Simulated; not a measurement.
# CuCO3: exchange against strain, a fit and a prediction

One exchange coupling of CuCO3 was computed for several values of isotropic strain. Fit a simple law to all rows but one, and predict the row left out.

Method: PBEsol with U = 6 eV on Cu d; plane-wave spin-polarised DFT, collinear, PAW, exchange couplings from one run's states; PAW set soft_1.

In doubt: couplings from runs with rigid moments are approximate, which bears on exchange couplings and what follows from them.

### Step 1. The starting structure

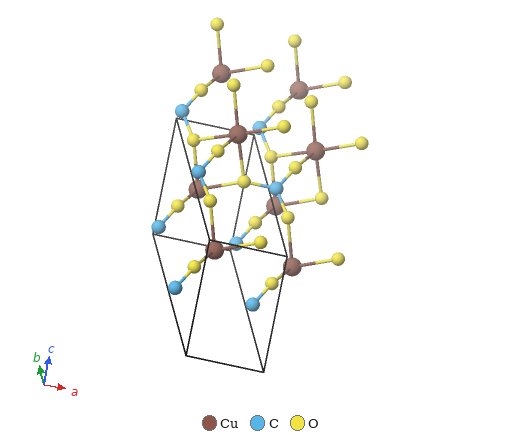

Start, viewed from a free direction; copper brown, carbon blue, oxygen yellow. 2×1×2 cells are drawn.

### Step 2. The reference run

The input, input.yaml:

```yaml
crystal:
  lattice:
    - [3.966388, -2.410504, 0.0]
    - [7.932776, 4.821008, 0.0]
    - [3.483316, 2.410504, 3.053562]
  atoms:
    - { symbol: Cu, position: [0.436546, 0.98722, 0.462106], spin: 0.6 }
    - { symbol: Cu, position: [0.436546, 0.48722, 0.462106], spin: -0.6 }
    - { symbol: C, position: [0.021464, 0.955438, 0.110588] }
    - { symbol: C, position: [0.021464, 0.455438, 0.110588] }
    - { symbol: O, position: [0.70691, 0.597016, 0.977615] }
    - { symbol: O, position: [0.70691, 0.097016, 0.977615] }
    - { symbol: O, position: [0.171647, 0.8646475, 0.977615] }
    - { symbol: O, position: [0.171647, 0.3646475, 0.977615] }
    - { symbol: O, position: [0.153434, 0.883178, 0.387078] }
    - { symbol: O, position: [0.153434, 0.383178, 0.387078] }
magnetization:
  spin_polarized: true
kpoints:
  mp_grid: { grid: [7, 5, 9] }
  band_path:
    path:
      - [0.0, 0.0, 0.0]
      - [0.0, 0.5, 0.5]
      - [0.5, 0.0, 0.0]
      - [0.0, 0.0, 0.0]
      - [0.0, 0.5, 0.0]
      - [0.5, 1.0, 0.5]
      - [0.0, 0.0, 0.0]
    npoints: 11
hamiltonian:
  xc: pbesol
  hubbard:
    sites: [{ species: Cu, l: d, u_eff: 6.0, starting_ns: occupation_matrices }]
    projectors: ortho-atomic
  pseudopotentials: { kind: paw, paw: { folder: soft_1 }, xc_functional: pbe }
scf:
  occupations: { method: fermi_dirac, width: 0.05 }
  lower_state_search: "off"
output:
  write_bands: true
  eigenstates:
    nscf_kmesh: { grid: [7, 5, 9] }
    top_band: c82
    exchange_couplings: { magnetic: [{ species: Cu }] }
checkpoint:
  read: ground.run
```

Started as:

```sh
> dft run input.yaml --threads 4 --pin off --max-ram 8192MiB --backend cpu --events-out ev --progress --plain --runs-dir out
```

Numbers of over 12 decimals in the logs are rounded to 6 here.

Output:

```text
[...]
k-point 0 ↑: bands = [... 37 lower, 2.7154, 2.7396, 3.9366, 4.2287, 5.4147, 8.4189, 9.0229, 9.9539, ... 7 higher]
  k-point 1 ↑: bands = [... 37 lower, 2.6836, 2.8965, 3.9230, 4.1884, 5.3288, 8.5116, 9.4573, 9.9410, ... 7 higher]
  k-point 2 ↑: bands = [... 37 lower, 2.6145, 3.0951, 3.8840, 4.0722, 5.1935, 8.9277, 9.8469, 10.3043, ... 7 higher]
  k-point 157 ↓: bands = [... 37 lower, 3.0001, 3.2056, 3.7865, 3.9834, 5.1504, 8.3969, 9.5177, 10.7346, ... 7 higher]
Occupation matrices written to <dir>
[key lines of the parts left out:]
SCF converged after 18 iterations
Magnetization: 0.0000 μB (41.0000 up, 41.0000 down)
Free energy (F): -17028.136369 eV
Fermi energy:    4.612563 eV
```

Elapsed: 5.4 min, on 4 threads of Arm Neoverse V2, shared host; peak memory 3.5 GiB; 21 min of CPU time.

No rotation is typed; constrained moments failed or did not fit here, and the run fell back to rigid ones.

The state is antiferromagnetic, the couplings are taken by the formula for rigid moments, and E = −Σ J_ij e_i·e_j over ordered pairs of unit vectors. The series follows the Cu–Cu pairs at 4.82 Å that are the strongest in this run. The other runs scale the cell and the atoms with it by 1 + ε, without relaxing, and converge the same order anew.

### Step 3. The series

| strain ε (%) | J (meV) | mean-field temperature (K) | largest moment (μB) | cheapest rotation on the mesh | gap |
| --- | --- | --- | --- | --- | --- |
| -4 | -8.513 | 158 | 0.65 | not negative | open |
| -2 | ? | ? | ? | ? | ? |
| 0 | -6.984 | 150 | 0.64 | not negative | open |
| +2 | -6.41 | 147 | 0.63 | not negative | open |

The cheapest rotation is the lowest energy of a small turn of the moments; a negative one marks a state that is not the lowest by its couplings. Wanted: J at strain ε = -2 %.

### Step 4. The fit

J is a net of several terms, and no law is assured; as a first guess try a power of the distance, |J| ∝ d^(−n), a straight line of ln|J| against ln(1 + ε): ln|J| = a + b ln(1 + ε), with n = −b.

| x = ln(1 + ε) | y = ln\|J\| | x − x̄ | y − ȳ | fit |
| --- | --- | --- | --- | --- |
| -0.04082 | 2.142 | -0.0338 | 0.161 | 2.140 |
| 0 | 1.944 | 0.00701 | -0.0374 | 1.948 |
| 0.01980 | 1.858 | 0.0268 | -0.123 | 1.855 |

With x̄ = -0.007006 and ȳ = 1.981, least squares gives b = Σ(x − x̄)(y − ȳ)/Σ(x − x̄)² = -4.706 and a = ȳ − b x̄ = 1.948. At x = -0.02020 the line gives y = 2.043, so J = -7.71 meV.

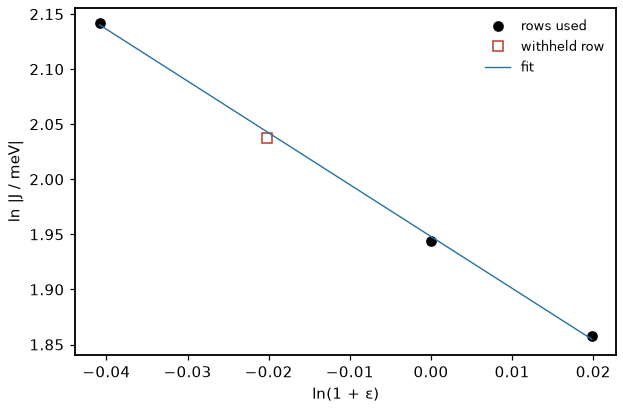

The straight-line fit, with the withheld run beside it.

### Step 5. What came out

| Property | Result |
| --- | --- |
| J predicted by the fit | -7.71 meV |
| J of the withheld run | -7.67 meV |
| mean-field temperature of the withheld run | 153 K |
| largest moment of the withheld run | 0.648 μB |
| its cheapest rotation and gap | not negative, open |

**Reading.** The fit predicts -7.71 meV, and the withheld run gave -7.67 meV: a miss of under 1 %. The line holds the rows used within 1 % of J. The mean exponent is n = 4.7; between neighbouring rows it runs from 4.3 to 4.8. In 4 of the 4 runs the program gave no Tyablikov temperature (mean unsettled).

**Limits.** Computed site moments are counted inside spheres whose size follows the cell. Couplings at rigid moments can miss size and sign. Atoms were strained with the cell and not relaxed. Temperatures are mean-field values for classical spins, which lie above the model's own transition. Against total energies, these couplings put the other orders at 9.9 meV («antiferro q=(0,1/2,0) +−», self-consistent 5.2), 29 meV («antiferro q=(1/2,1/2,1/2) +−», self-consistent 35), 30 meV («antiferro q=(0,0,1/2) +−», self-consistent 35) and 36 meV («ferro +», self-consistent 37) a magnetic atom above «antiferro q=(0,1/2,1/2) +−» (free energies at a smearing of 0.05 eV; pairs out to 11.8 Å, the last 1 Å of which moves the sums by up to 2.6e-4 meV; q in fractions of the reciprocal vectors of the smallest cell). The cell is a computed entry of a database, at its computed volume; whether it is the phase that this substance takes at low temperature was not checked, so the results belong to this structure alone. Left out of this account: 1 Monte Carlo run that failed a check (kept pairs that miss the full mean field or do not join the spins in all directions, a cold end out of equilibrium, or a doubtful anisotropy). The program's own search for lower states was off in the run that this rests on.

[Logs and program files are shortened in this print: banners, set-up blocks, solver, clock and traceback lines can be left out without a mark of their own.]

[Logs are printed without paths, hosts, clocks, repeated set-up lines and the standing remarks that a program may print on its own settings, such as how far it seeks lower states.]

[Hosts, paths, dates, database ids (printed as entryN), source tags and the programs' standing remarks are cut or masked in the printed files.]

[Where a cell is said to come from a database of computed structures, the database is the Materials Project.]
